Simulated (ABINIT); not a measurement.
Single-point calculation, with input and output: Mo

System: Mo (P-1, 1 atom in the cell).
Method: Kohn-Sham DFT of a periodic cell, PBE, JTH PAW PBE v2.0, no spin polarisation (ABINIT 10.8.3).

The structure derives from an entry of the Crystallography Open Database.

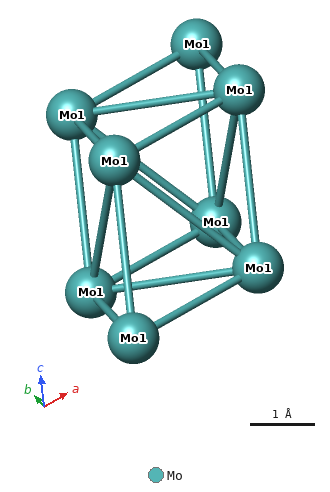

**Figure 1.** The structure (ball-and-stick view of the reduced cell, seen slightly off an axis; atoms are numbered from 1 in the order of the input). An atom can appear more than once, as a periodic image. Near neighbours in the periodic cell (some may lie outside the picture): Mo has 12 Mo at 2.63 to 2.98 Å.

## The input
```
pp_dirpath "./"
pseudos "Mo.GGA_PBE-JTH.xml"

structure "poscar:POSCAR"
natom 1
chkprim 0
chksymtnons 0
tolsym 1.0e-6

ecut 15.0
pawecutdg 30.0
pawxcdev 0

kptopt 1
ngkpt 12 11 12
nshiftk 1
shiftk 0.0 0.0 0.0

ixc 11

nband 11
occopt 3
tsmear 0.05 eV

nstep 100
tolvrs 1.0e-9

iomode 3
prtwf 0
prteig 0
prtebands 0
enunit 1
prtden 1
prtvha 1
prtvclmb 1
prtpot 1
```

## File POSCAR
```
Mo
1.0
    0.1575306600      2.0190446400      1.9118309000
    2.1247256100     -0.0263960200      2.0957575800
    2.0299532600      2.1081989700      0.0683763300
Mo
1
Direct
    0.0000000000      0.0000000000      0.0000000000  Mo
```

Hardware: 1 thread of Arm Neoverse V1, 24 GiB of memory available, shared host.

Command:
```bash
abinit run.abi > log 2>&1
```

## Output
```
.Version 10.8.3 of ABINIT
 Symmetries : space group P-1 (#  2); Bravais aP (primitive triclinic)
================================================================================
 Values of the parameters that define the memory need of the present run
     intxc =       0    ionmov =       0      iscf =      17    lmnmax =      18
     lnmax =       6     mgfft =      20  mpssoang =       3    mqgrid =    3001
     natom =       1  nloc_mem =       2    nspden =       1   nspinor =       1
    nsppol =       1      nsym =       2    n1xccc =       1    ntypat =       1
    occopt =       3   xclevel =       2
       mpw =         314          nfft =        8000          nkpt =         794
 PAW method is used; the additional fine FFT grid is defined by:
   mgfftf=        30    nfftf =     24300
================================================================================
================================================================================

--------------------------------------------------------------------------------
------------- Echo of variables that govern the present computation ------------
--------------------------------------------------------------------------------
 -outvars: echo values of preprocessed input variables --------
            acell      1.0000000000E+00  1.0000000000E+00  1.0000000000E+00 Bohr
              amu      9.59400000E+01
          chkprim           0
      chksymtnons           0
             ecut      1.50000000E+01 Hartree
           enunit           1
                       outvar_i_n : Printing only first  50 k-points.
              ixc          11
                       outvar_i_n : Printing only first  50 k-points.
         kptrlatt       12    0    0      0   11    0      0    0   12
          kptrlen      5.96196616E+01
            natom           1
            nband          11
            ngfft          20      20      20
          ngfftdg          27      30      30
             nkpt         794
            nstep         100
             nsym           2
           ntypat           1
                       prtocc : prtvol=0, do not print more k-points.
           occopt           3
        pawecutdg      3.00000000E+01 Hartree
         pawxcdev           0
        prtebands           0
           prteig           0
           prtpot           1
         prtvclmb           1
           prtvha           1
            prtwf           0
            rprim      2.9768980383E-01  3.8154414056E+00  3.6128368000E+00
                       4.0151494956E+00 -4.9881248614E-02  3.9604078525E+00
                       3.8360557098E+00  3.9839186722E+00  1.2921253719E-01
          spgroup           2
           tolsym      1.00000000E-06
           tolvrs      1.00000000E-09
           tsmear      1.83746611E-03 Hartree
            typat      1
           useylm           1
                       outvars : Printing only first  50 k-points.
            znucl       42.00000

================================================================================

 chkinp: Checking input parameters for consistency.

================================================================================
== DATASET  1 ==================================================================

--- !DatasetInfo
iteration_state: {dtset: 1, }
dimensions: {natom: 1, nkpt: 794, mband: 11, nsppol: 1, nspinor: 1, nspden: 1, mpw: 314, }
cutoff_energies: {ecut:  15.0, pawecutdg:  30.0, }
electrons: {nelect:   1.40000000E+01, charge:   0.00000000E+00, occopt:   3.00000000E+00, tsmear:   1.83746611E-03, }
meta: {optdriver: 0, ionmov: 0, optcell: 0, iscf: 17, paral_kgb: 0, }
...

 Exchange-correlation functional for the present dataset will be:
  GGA: Perdew-Burke-Ernzerhof functional - ixc=11
  J.P.Perdew, K.Burke, M.Ernzerhof, PRL 77, 3865 (1996)

 Real(R)+Recip(G) space primitive vectors, cartesian coordinates (Bohr,Bohr^-1):
 R(1)=  0.2976898  3.8154414  3.6128368  G(1)= -0.1437957  0.1336759  0.1474669
 R(2)=  4.0151495 -0.0498812  3.9604079  G(2)=  0.1266312 -0.1259054  0.1225320
 R(3)=  3.8360557  3.9839187  0.1292125  G(3)=  0.1393002  0.1214099 -0.1396965
 Unit cell volume ucvol=  1.0976952E+02 bohr^3
 Angles (23,13,12)=  5.97554944E+01  5.47365074E+01  5.89425039E+01 degrees

 Coarse grid specifications (used for wave-functions):

 getcut: wavevector=  0.0000  0.0000  0.0000  ngfft=  20  20  20
         ecut(hartree)=     15.000   => boxcut(ratio)=   2.03454

 Fine grid specifications (used for densities):

 getcut: wavevector=  0.0000  0.0000  0.0000  ngfft=  27  30  30
         ecut(hartree)=     30.000   => boxcut(ratio)=   2.00411

--- Pseudopotential description ------------------------------------------------
- pspini: atom type   1  psp file is ./Mo.GGA_PBE-JTH.xml
 Pseudopotential format is: paw10
 basis_size (lnmax)=  6 (lmn_size= 18), orbitals=   0   0   1   1   2   2
 Spheres core radius: rc_sph= 2.20740211
 Shapefunction is SIN type: shapef(r)=[sin(pi*r/rshp)/(pi*r/rshp)]**2
 Radius for shape functions =  1.91008465
 Compensation charge density is not taken into account in XC energy/potential

   3.87899950E+02                                ecore*ucvol(ha*bohr**3)
--------------------------------------------------------------------------------

================================================================================

--- !BeginCycle
iteration_state: {dtset: 1, }
solver: {iscf: 17, nstep: 100, nline: 4, wfoptalg: 10, }
tolerances: {tolvrs: 1.00E-09, }
...

     iter   Etot(hartree)      deltaE(h)  residm     nres2
 ETOT  1  -68.569495627786    -6.857E+01 2.424E+00 4.469E+00
 ETOT  2  -68.833296107207    -2.638E-01 7.361E-02 7.209E-01
 ETOT  3  -68.830999559654     2.297E-03 2.434E-02 8.114E-02
 ETOT  4  -68.831107892849    -1.083E-04 2.507E-03 8.297E-03
 ETOT  5  -68.831128868779    -2.098E-05 2.311E-03 3.028E-05
 ETOT  6  -68.831129609222    -7.404E-07 4.655E-04 4.620E-06
 ETOT  7  -68.831129680591    -7.137E-08 1.341E-03 2.482E-07
 ETOT  8  -68.831129682545    -1.954E-09 6.792E-04 2.426E-08
 ETOT  9  -68.831129682738    -1.932E-10 1.325E-03 2.703E-10

 At SCF step    9       nres2   =  2.70E-10 < tolvrs=  1.00E-09 =>converged.

 Cartesian components of stress tensor (hartree/bohr^3)
  sigma(1 1)=  2.69659028E-05  sigma(3 2)=  2.81403098E-05
  sigma(2 2)= -4.85699819E-05  sigma(3 1)=  5.28216849E-05
  sigma(3 3)=  1.30996689E-04  sigma(2 1)= -8.59164457E-05

--- !ResultsGS
iteration_state: {dtset: 1, }
comment   : Summary of ground state results
lattice_vectors:
- [  0.2976898,   3.8154414,   3.6128368, ]
- [  4.0151495,  -0.0498812,   3.9604079, ]
- [  3.8360557,   3.9839187,   0.1292125, ]
lattice_lengths: [   5.26297,    5.63992,    5.53205, ]
lattice_angles: [ 59.755,  54.737,  58.943, ] # degrees, (23, 13, 12)
lattice_volume:   1.0976952E+02
convergence: {deltae: -1.932E-10, res2:  2.703E-10, residm:  1.325E-03, diffor: null, }
etotal    :  -6.88311297E+01
entropy   :   0.00000000E+00
fermie    :   4.71955922E-01
cartesian_stress_tensor: # hartree/bohr^3
- [  2.69659028E-05,  -8.59164457E-05,   5.28216849E-05, ]
- [ -8.59164457E-05,  -4.85699819E-05,   2.81403098E-05, ]
- [  5.28216849E-05,   2.81403098E-05,   1.30996689E-04, ]
pressure_GPa:  -1.0728E+00
xred      :
- [  0.0000E+00,   0.0000E+00,   0.0000E+00, Mo]
cartesian_forces: # hartree/bohr
- [ -0.00000000E+00,  -0.00000000E+00,  -0.00000000E+00, ]
force_length_stats: {min:   0.00000000E+00, max:   0.00000000E+00, mean:   0.00000000E+00, }
...

 Integrated electronic density in atomic spheres:
 ------------------------------------------------
 Atom  Sphere_radius  Integrated_density
    1        2.20740         11.27097378

================================================================================

 ----iterations are completed or convergence reached----

 Mean square residual over all n,k,spin=   40.858E-08; max=  13.253E-04
 reduced coordinates (array xred) for    1 atoms
       0.000000000000      0.000000000000      0.000000000000
 rms dE/dt=  0.0000E+00; max dE/dt=  0.0000E+00; dE/dt below (all hartree)
    1       0.000000000000      0.000000000000      0.000000000000

 cartesian coordinates (angstrom) at end:
    1      0.00000000000000     0.00000000000000     0.00000000000000

 cartesian forces (hartree/bohr) at end:
    1     -0.00000000000000    -0.00000000000000    -0.00000000000000
 frms,max,avg= 0.0000000E+00 0.0000000E+00   0.000E+00  0.000E+00  0.000E+00 h/b

 cartesian forces (eV/Angstrom) at end:
    1     -0.00000000000000    -0.00000000000000    -0.00000000000000
 frms,max,avg= 0.0000000E+00 0.0000000E+00   0.000E+00  0.000E+00  0.000E+00 e/A
 length scales=  1.000000000000  1.000000000000  1.000000000000 bohr
              =  0.529177210544  0.529177210544  0.529177210544 angstroms
 Fermi (or HOMO) energy (eV) =  12.84257   Average Vxc (eV)= -12.48199
 Eigenvalues (   eV  ) for nkpt= 794  k points:
 kpt#   1, nband= 11, wtk=  0.00063, kpt=  0.0000  0.0000  0.0000 (reduced coord)
 -48.18087  -21.65551  -21.56587  -21.28712    5.95998   10.99579   11.13549   13.35542
  14.35108   15.12845   25.77782
 prteigrs : prtvol=0 or 1, do not print more k-points.

--- !EnergyTerms
iteration_state     : {dtset: 1, }
comment             : Components of total free energy in Hartree
kinetic             :  9.64272183372583E+00
hartree             :  1.06748199086288E+01
xc                  : -3.84142848415536E+00
Ewald energy        : -5.89829369339101E+01
psp_core            :  3.53376739034187E+00
local_psp           : -3.83770274524013E+01
PAW spherical_terms :  8.51926971530745E+00
internal            : -6.88308140224628E+01
'-kT*entropy'       : -3.07033796040324E-04
total_energy        : -6.88311210562588E+01
total_energy_eV     : -1.87299022080573E+03
...

--- !EnergyTermsDC
iteration_state     : {dtset: 1, }
comment             : '"Double-counting" decomposition of free energy'
band_energy         : -6.11480348680819E+00
Ewald energy        : -5.89829369339101E+01
psp_core            :  3.53376739034187E+00
xc_dc               : -9.50520186665664E+00
PAW spherical_terms :  2.23835224809062E+00
internal            : -6.88308226489424E+01
'-kT*entropy'       : -3.07033796040324E-04
total_energy_dc     : -6.88311296827384E+01
total_energy_dc_eV  : -1.87299045554420E+03
...

--- !EnergyTermsWithPAWCore
iteration_state     : {dtset: 1, }
comment             : 'Components of total free energy, including PAW core contributions'
Total energy        : -4.04900613354088E+03
Total energy DC     : -4.04900614216736E+03
Total energy (eV)   : -1.10179069812127E+05
Total energy DC (eV): -1.10179070046865E+05
...

 Cartesian components of stress tensor (hartree/bohr^3)
  sigma(1 1)=  2.69659028E-05  sigma(3 2)=  2.81403098E-05
  sigma(2 2)= -4.85699819E-05  sigma(3 1)=  5.28216849E-05
  sigma(3 3)=  1.30996689E-04  sigma(2 1)= -8.59164457E-05

-Cartesian components of stress tensor (GPa)         [Pressure= -1.0728E+00 GPa]
- sigma(1 1)=  7.93364252E-01  sigma(3 2)=  8.27916499E-01
- sigma(2 2)= -1.42897820E+00  sigma(3 1)=  1.55406762E+00
- sigma(3 3)=  3.85405564E+00  sigma(2 1)= -2.52774910E+00

== END DATASET(S) ==============================================================
================================================================================

 -outvars: echo values of variables after computation  --------
            acell      1.0000000000E+00  1.0000000000E+00  1.0000000000E+00 Bohr
           etotal     -6.8831129683E+01
            fcart     -0.0000000000E+00 -0.0000000000E+00 -0.0000000000E+00
            rprim      2.9768980383E-01  3.8154414056E+00  3.6128368000E+00
                       4.0151494956E+00 -4.9881248614E-02  3.9604078525E+00
                       3.8360557098E+00  3.9839186722E+00  1.2921253719E-01
           strten      2.6965902828E-05 -4.8569981866E-05  1.3099668870E-04
                       2.8140309847E-05  5.2821684861E-05 -8.5916445690E-05
 Calculation completed.
```

## Results in brief

```tsv
quantity	value
outcome	converged
space group (tolerance 0.01 Å)	P-1 (2)
electrons treated	14
free energy	−1872.9905 eV
Fermi energy	12.843 eV
gap on the k-point mesh	none (metallic)
pressure	−1.07 GPa
largest force (length of the vector)	under 0.001 eV/Å
wall time	61 s
peak memory	0.19 GiB
```
